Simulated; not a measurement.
# C4H12N2OW: single points with varied inputs

How do the results and run time of C4H12N2OW respond when the settings are drawn wide?

Program: an electronic-structure code, Gaussian basis. Level of theory: the settings change from run to run. These are calculated values, not measurements.

### 1 The molecule

An earlier PBE0-D4 in a triple-zeta def2 set relaxation fixed the geometry. W takes a core potential in def2 sets; no spin-orbit term is included.

SMILES `C[N]=[W]([CH3])(=[O])[N](C)C`, 20 atoms, charge 0, spin multiplicity 1.

Atoms are counted from 1 here; the program's logs count them from 0.

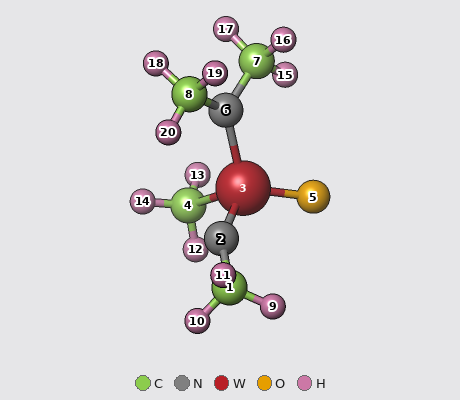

The geometry (carbon green, nitrogen grey, tungsten red, oxygen amber, hydrogen pink); atoms are numbered from 1 in the order of the file.

### 2 wB97X/def2-TZVPP

This run has charge -1, multiplicity 2.

The input, in.yaml:

```yaml
crystal:
  periodic: [false, false, false]
  atoms:
    - {symbol: C, position_ang: [1.869230, -2.542996, -0.532689]}
    - {symbol: N, position_ang: [1.113613, -1.341672, -0.491995]}
    - {symbol: W, position_ang: [0.815289, 0.325746, -0.020835]}
    - {symbol: C, position_ang: [0.866431, 1.416440, -1.851669]}
    - {symbol: O, position_ang: [2.028121, 1.003005, 0.990893]}
    - {symbol: N, position_ang: [-0.980713, 0.477237, 0.702201]}
    - {symbol: C, position_ang: [-1.312879, 1.585204, 1.577546]}
    - {symbol: C, position_ang: [-2.042298, -0.500497, 0.612754]}
    - {symbol: H, position_ang: [2.802307, -2.468576, 0.036966]}
    - {symbol: H, position_ang: [2.120093, -2.796826, -1.568372]}
    - {symbol: H, position_ang: [1.285030, -3.375983, -0.125939]}
    - {symbol: H, position_ang: [1.854090, 1.341805, -2.314040]}
    - {symbol: H, position_ang: [0.655733, 2.474567, -1.666831]}
    - {symbol: H, position_ang: [0.128549, 1.025728, -2.556714]}
    - {symbol: H, position_ang: [-0.478645, 2.284565, 1.659048]}
    - {symbol: H, position_ang: [-1.556613, 1.228472, 2.586173]}
    - {symbol: H, position_ang: [-2.181086, 2.132677, 1.191220]}
    - {symbol: H, position_ang: [-2.946509, -0.046660, 0.188517]}
    - {symbol: H, position_ang: [-2.299135, -0.890641, 1.606415]}
    - {symbol: H, position_ang: [-1.740609, -1.331603, -0.022630]}
basis:
  gaussian: {orbitals: def2-TZVPP}
total_charge: -1
magnetization: {spin_polarized: true, initial_magnetization: 1}
hamiltonian: {xc: {name: wB97X}}
```

Started as:

```
$ dft run in.yaml --threads 4 --pin off --events-out ev --progress --plain --max-ram 66560MiB --backend cuda --devices 0, --max-vram 37GiB
```

Output:

```text
Functional definition: wB97X
  name "wB97X"
  cite "Chai & Head-Gordon, J. Chem. Phys. 128, 084106 (2008) doi:10.1063/1.2834918"
  cite "Becke, J. Chem. Phys. 107, 8554 (1997) doi:10.1063/1.475007"
  parameter omega = 0.3/bohr
  parameter cx = 0.157706
  parameter cx1 = 0.726479
  parameter cx2 = 1.04760
  parameter cx3 = -5.70635
  parameter cx4 = 13.2794
  parameter css1 = -4.33879
  parameter css2 = 18.2308
  parameter css3 = -31.7430
  parameter css4 = 17.2901
  parameter cos1 = 2.37031
  parameter cos2 = -11.3995
  parameter cos3 = 6.58405
  parameter cos4 = -3.78132
  # The coefficients of nought are those of the uniform gas.
  exchange = spin_sum(e_x_unif_sr(omega)*poly(b97_u_x, 1 - cx, cx1, cx2, cx3, cx4)) + cx*exact_x_sr(omega)
      + exact_x_lr(omega)
  correlation = spin_sum(e_c_pw_same_spin*poly(b97_u_same, 1, css1, css2, css3, css4))
      + integral(e_c_pw_opposite_spin*poly(b97_u_opposite, 1, cos1, cos2, cos3, cos4))
2229 factors; their error is unknown
569 factors; integrals over basis functions are off by at most 8.0e-6 eV
mean field evaluation 1: about -11189.1315 eV, gradient 5.5e1 eV
mean field evaluation 2: about -11173.3194 eV, gradient 9.0e1 eV
mean field evaluation 4: about -11200.5398 eV, gradient 4.6e0 eV
mean field evaluation 8: about -11200.6438 eV, gradient 6.2e-1 eV
mean field evaluation 16: about -11200.6553 eV, gradient 6.1e-2 eV
mean field evaluation 32: about -11200.6560 eV, gradient 4.0e-4 eV
mean field -11200.65597237 eV, -411.6165149073 hartree, gradient 3.5e-5 eV, S^2 0.754433; 4 other end points of the search recorded, 0 dependent functions left out
reference -11200.65592262 eV, -411.6165130791 hartree; 37, 36 occupied and 404, 405 virtual orbitals, 2229 factors
Total energy: -11200.65592262 eV, -411.6165130791 hartree
```

Wall time 23 s (1 × H100 (card shared with other runs) with 4 threads of AMD EPYC 7R13, shared host); peak host memory 1.3 GiB.

⟨S²⟩ 0.754.

### 3 wB97X/def2-SVPD

Options: charge -1, multiplicity 2, restricted open-shell orbitals, coordinates scaled by 1.05, a point charge of 2.00 e beside it.

The input, in.yaml:

```yaml
crystal:
  periodic: [false, false, false]
  atoms:
    - {symbol: C, position_ang: [1.962692, -2.670146, -0.559324]}
    - {symbol: N, position_ang: [1.169294, -1.408756, -0.516595]}
    - {symbol: W, position_ang: [0.856054, 0.342033, -0.021877]}
    - {symbol: C, position_ang: [0.909753, 1.487262, -1.944252]}
    - {symbol: O, position_ang: [2.129527, 1.053155, 1.040438]}
    - {symbol: N, position_ang: [-1.029748, 0.501098, 0.737311]}
    - {symbol: C, position_ang: [-1.378523, 1.664464, 1.656424]}
    - {symbol: C, position_ang: [-2.144413, -0.525522, 0.643392]}
    - {symbol: H, position_ang: [2.942423, -2.592005, 0.038815]}
    - {symbol: H, position_ang: [2.226098, -2.936668, -1.646791]}
    - {symbol: H, position_ang: [1.349281, -3.544782, -0.132236]}
    - {symbol: H, position_ang: [1.946795, 1.408895, -2.429742]}
    - {symbol: H, position_ang: [0.688520, 2.598295, -1.750173]}
    - {symbol: H, position_ang: [0.134976, 1.077015, -2.684550]}
    - {symbol: H, position_ang: [-0.502578, 2.398793, 1.742000]}
    - {symbol: H, position_ang: [-1.634444, 1.289895, 2.715482]}
    - {symbol: H, position_ang: [-2.290140, 2.239311, 1.250781]}
    - {symbol: H, position_ang: [-3.093834, -0.048993, 0.197942]}
    - {symbol: H, position_ang: [-2.414092, -0.935173, 1.686736]}
    - {symbol: H, position_ang: [-1.827640, -1.398184, -0.023762]}
basis:
  gaussian: {orbitals: def2-SVPD, point_charges: [{charge: 2.00, position_ang: [6.955, -0.645, 0.982]}]}
total_charge: -1
magnetization: {spin_polarized: false, initial_magnetization: 1}
hamiltonian: {xc: {name: wB97X}}
output: {forces: true}
```

Launched as before.

Output, cut to the lines that bear on the results:

```text
Functional definition: wB97X
  name "wB97X"
  cite "Chai & Head-Gordon, J. Chem. Phys. 128, 084106 (2008) doi:10.1063/1.2834918"
  cite "Becke, J. Chem. Phys. 107, 8554 (1997) doi:10.1063/1.475007"
[...]
  # The coefficients of nought are those of the uniform gas.
[...]
      + exact_x_lr(omega)
[...]
      + integral(e_c_pw_opposite_spin*poly(b97_u_opposite, 1, cos1, cos2, cos3, cos4))
2310 factors; their error is unknown
890 factors; integrals over basis functions are off by at most 1.4e-5 eV
[...]
mean field -11194.60792136 eV, -411.3942531321 hartree, gradient 8.9e-6 eV, S^2 0.750000; 12 other end points of the search recorded, 0 dependent functions left out
[...]
reference -11194.60786657 eV, -411.3942511186 hartree; 37, 36 occupied and 237, 238 virtual orbitals, 2310 factors
Total energy: -11194.60786657 eV, -411.3942511186 hartree
[...]
Atom 10 at     1.349281    -3.544782    -0.132236 Å, force     0.843593     1.048184    -0.464246 eV/Å
Atom 11 at     1.946795     1.408895    -2.429742 Å, force    -1.192252     0.187086     0.389826 eV/Å
Atom 12 at     0.688520     2.598295    -1.750173 Å, force     0.224208    -1.319824    -0.336536 eV/Å
Atom 13 at     0.134976     1.077015    -2.684550 Å, force     0.935026     0.617888     0.829627 eV/Å
Atom 14 at    -0.502578     2.398793     1.742000 Å, force    -1.023444    -0.969040    -0.166084 eV/Å
Atom 15 at    -1.634444     1.289895     2.715482 Å, force     0.298856     0.429242    -1.236130 eV/Å
Atom 16 at    -2.290140     2.239311     1.250781 Å, force     1.036612    -0.617699     0.527671 eV/Å
Atom 17 at    -3.093834    -0.048993     0.197942 Å, force     1.100036    -0.566159     0.521143 eV/Å
Atom 18 at    -2.414092    -0.935173     1.686736 Å, force     0.296488     0.456314    -1.214662 eV/Å
Atom 19 at    -1.827640    -1.398184    -0.023762 Å, force    -0.297403     1.125216     0.819305 eV/Å
Dipole moment:    -1.494421    -0.079926    -0.142783 e Å
```

Wall time 55 s (1 × H100 (card shared with other runs) with 4 threads of AMD EPYC 7R13, shared host); peak host memory 1.2 GiB.

Largest force 2.811 eV/Å.

### 4 revPBE/def2-mTZVPP

Options: unrestricted orbitals, finite nuclei, high accuracy.

The input, in.yaml:

```yaml
crystal:
  periodic: [false, false, false]
  atoms:
    - {symbol: C, position_ang: [1.869230, -2.542996, -0.532689]}
    - {symbol: N, position_ang: [1.113613, -1.341672, -0.491995]}
    - {symbol: W, position_ang: [0.815289, 0.325746, -0.020835]}
    - {symbol: C, position_ang: [0.866431, 1.416440, -1.851669]}
    - {symbol: O, position_ang: [2.028121, 1.003005, 0.990893]}
    - {symbol: N, position_ang: [-0.980713, 0.477237, 0.702201]}
    - {symbol: C, position_ang: [-1.312879, 1.585204, 1.577546]}
    - {symbol: C, position_ang: [-2.042298, -0.500497, 0.612754]}
    - {symbol: H, position_ang: [2.802307, -2.468576, 0.036966]}
    - {symbol: H, position_ang: [2.120093, -2.796826, -1.568372]}
    - {symbol: H, position_ang: [1.285030, -3.375983, -0.125939]}
    - {symbol: H, position_ang: [1.854090, 1.341805, -2.314040]}
    - {symbol: H, position_ang: [0.655733, 2.474567, -1.666831]}
    - {symbol: H, position_ang: [0.128549, 1.025728, -2.556714]}
    - {symbol: H, position_ang: [-0.478645, 2.284565, 1.659048]}
    - {symbol: H, position_ang: [-1.556613, 1.228472, 2.586173]}
    - {symbol: H, position_ang: [-2.181086, 2.132677, 1.191220]}
    - {symbol: H, position_ang: [-2.946509, -0.046660, 0.188517]}
    - {symbol: H, position_ang: [-2.299135, -0.890641, 1.606415]}
    - {symbol: H, position_ang: [-1.740609, -1.331603, -0.022630]}
basis:
  gaussian: {orbitals: def2-mTZVPP, nuclear_model: gaussian}
magnetization: {spin_polarized: true, initial_magnetization: 0}
hamiltonian: {xc: {name: revPBE}}
accuracy: high
```

Started as:

```
$ dft run in.yaml --threads 4 --pin off --events-out ev --progress --plain --max-ram 66560MiB --backend cpu
```

Output:

```text
Functional definition: revPBE
  name "revPBE"
  cite "Zhang & Yang, Phys. Rev. Lett. 80, 890 (1998) doi:10.1103/PhysRevLett.80.890"
  cite "Perdew, Burke & Ernzerhof, Phys. Rev. Lett. 77, 3865 (1996) doi:10.1103/PhysRevLett.77.3865"
  parameter kappa = 1.245
  parameter beta = 0.06672455060314922
  exchange = pbe_x(kappa = kappa, mu = beta*pi^2/3)
  correlation = pbe_c(beta = beta)
5403 factors; integrals over basis functions are off by at most 7.0e-8 eV
mean field evaluation 1: about -11165.4391 eV, gradient 9.5e1 eV
mean field evaluation 2: about -10945.7641 eV, gradient 2.3e2 eV
mean field evaluation 4: about -11195.8892 eV, gradient 4.0e1 eV
mean field evaluation 8: about -11201.6712 eV, gradient 2.5e0 eV
mean field evaluation 16: about -11201.6816 eV, gradient 1.1e-3 eV
mean field -11201.68158535 eV, -411.6542054892 hartree, gradient 5.8e-8 eV, S^2 0.000000; 0 other end points of the search recorded, 0 dependent functions left out
reference -11201.68159210 eV, -411.6542057373 hartree; 36, 36 occupied and 208, 208 virtual orbitals, 5403 factors
Total energy: -11201.68159210 eV, -411.6542057373 hartree
```

Wall time 19 s (4 threads of AMD EPYC 7R13, shared host); peak memory 2.1 GiB.

⟨S²⟩ 0.000.

### 5 r2SCAN0/def2-mTZVPP

This run has atoms shaken by 0.15 Å.

The input, in.yaml:

```yaml
crystal:
  periodic: [false, false, false]
  atoms:
    - {symbol: C, position_ang: [1.621429, -2.382937, -0.429731]}
    - {symbol: N, position_ang: [1.211460, -1.429267, -0.699975]}
    - {symbol: W, position_ang: [0.548736, 0.393011, 0.163111]}
    - {symbol: C, position_ang: [0.877818, 1.121329, -1.764566]}
    - {symbol: O, position_ang: [2.024517, 0.941388, 1.138756]}
    - {symbol: N, position_ang: [-1.153780, 0.493772, 0.826202]}
    - {symbol: C, position_ang: [-1.223898, 1.524624, 1.577543]}
    - {symbol: C, position_ang: [-2.017465, -0.554126, 0.639794]}
    - {symbol: H, position_ang: [2.778972, -2.435803, 0.143985]}
    - {symbol: H, position_ang: [1.867699, -2.744987, -1.546293]}
    - {symbol: H, position_ang: [1.627079, -3.437283, 0.085268]}
    - {symbol: H, position_ang: [1.783638, 1.246733, -2.177028]}
    - {symbol: H, position_ang: [0.873078, 2.566315, -1.602588]}
    - {symbol: H, position_ang: [0.197414, 1.074422, -2.489674]}
    - {symbol: H, position_ang: [-0.835858, 2.376337, 1.791586]}
    - {symbol: H, position_ang: [-1.684074, 1.355263, 2.500987]}
    - {symbol: H, position_ang: [-2.214191, 2.128670, 1.179077]}
    - {symbol: H, position_ang: [-2.883426, -0.157597, 0.094028]}
    - {symbol: H, position_ang: [-2.420378, -0.906919, 1.584158]}
    - {symbol: H, position_ang: [-1.833140, -1.297361, 0.037016]}
basis:
  gaussian: {orbitals: def2-mTZVPP}
hamiltonian: {xc: {name: r2SCAN0}}
```

Same command.

Output, cut to the lines that bear on the results:

```text
Functional definition: r2SCAN0
  name "r2SCAN0"
  cite "Bursch, Neugebauer, Ehlert & Grimme, J. Chem. Phys. 156, 134105 (2022) doi:10.1063/5.0086040"
  cite "Furness, Kaplan, Ning, Perdew & Sun, J. Phys. Chem. Lett. 11, 8208 (2020) doi:10.1021/acs.jpclett.0c02405"
  cite "Furness, Kaplan, Ning, Perdew & Sun, J. Phys. Chem. Lett. 11, 9248 (2020) doi:10.1021/acs.jpclett.0c03077"
  parent r2scan
[...]
2284 factors; their error is unknown
[...]
mean field -11180.84539041 eV, -410.8884894484 hartree, gradient 2.8e-5 eV, S^2 0.000000; 0 other end points of the search recorded, 0 dependent functions left out
reference -11180.84540192 eV, -410.8884898715 hartree; 36, 36 occupied and 208, 208 virtual orbitals, 2284 factors
Total energy: -11180.84540192 eV, -410.8884898715 hartree
```

Wall time 7 s (4 threads of AMD EPYC 7R13, shared host).

(Continued in part 2 of 2.)
